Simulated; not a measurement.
# Ti_Zr in ZrO₂: formation energy and charge states

Ti on a Zr site (Ti_Zr) in ZrO₂ (Pca2₁), in a supercell of 96 atoms. The energies are PBEsol results of an electronic-structure code. Formation energies are given with chemical potentials of the pure elements. For Zr that is the Zr-rich limit. Other conditions shift all charge states alike, by an amount that depends on the compounds of Ti too. The solid line is the lowest formation energy, dotted lines continue each charge state, and the slope is the charge.

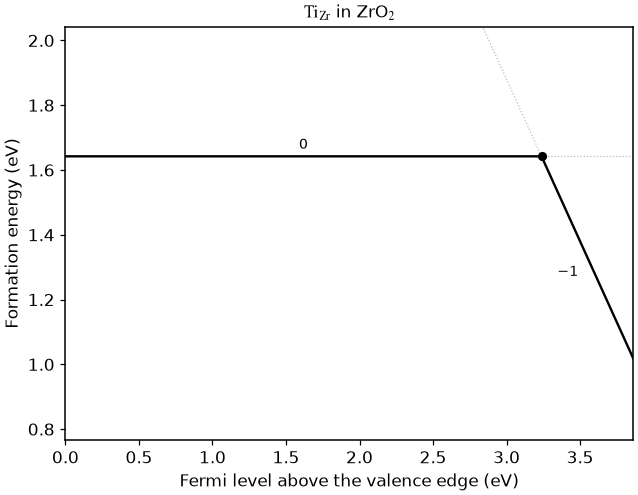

From the valence edge to the conduction edge the lowest charge state goes 0 → −1. The transition level is ε(0/−1) = 3.24 eV above the valence edge.

Charge states from 0 to −1 were run. The corrections for finite cell size reach 0.16 eV. PBEsol gives a gap of 3.86 eV, probably less than the measured one, and it can misplace deep levels by an eV or more. The chemical potential of Ti is that of the pure element; where a compound with the host's elements holds it more firmly, the true limit is lower, which raises all these energies alike and leaves the levels alone. The host's structure is taken as given; whether ZrO₂ has it at room conditions isn't tested.

Values given without a source come from calculations.

Wall times in the study that this comes from, which may hold more runs than are used here, all on 8 threads of Arm Neoverse V2, shared host:

| run | level | formula | atoms | charge | k-mesh | cutoff | runs | wall time |
| --- | --- | --- | --- | --- | --- | --- | --- | --- |
| cell relaxation | PBEsol | ZrO2 | 12 | 0 | 5×6×6 | 420 eV | 1 | 35 s |
| DFPT phonons | PBEsol | ZrO2 | 12 | 0 | 5×5×5 | 420 eV | 1 | 2.5 min |
| relaxation of atoms | PBEsol | ZrO2 | 96 | 0 | 1×1×1 | 420 eV | 2 | 29 to 85 s each |
| relaxation of atoms | PBEsol, spin-polarised | Zr31TiO64 | 96 | -1 | 1×1×1 | 420 eV | 1 | 5.8 min |
| relaxation of atoms | PBEsol | Zr31TiO64 | 96 | 0 | 1×1×1 | 420 eV | 1 | 2.3 min |
| relaxation of atoms | PBEsol | ZrO2 | 24 | 0 | 2×1×2 | 420 eV | 1 | 6 s |
| SCF and bands | PBEsol | ZrO2 | 12 | 0 | 5×6×6 | 420 eV | 2 | 39 s each |
| SCF and fields at the nuclei, from a saved state | PBEsol, spin-polarised | Zr31TiO64 | 96 | -1 | 2×2×2 | 420 eV | 1 | 5.2 min |
| SCF, from a saved state | PBEsol | Zr31TiO64 | 96 | 0 | 2×2×2 | 420 eV | 2 | 1.8 to 2 min each |
| SCF | PBEsol | ZrO2 | 24 | 0 | 4×2×4 | 420 eV | 1 | 8.2 s |
| place-levels (post-processing) | PBEsol | Zr31TiO64 | 96 | 0 | – | – | 1 | 0.26 s |

Each time is that of one step. Some steps read the files of earlier runs, which need not all be listed here.
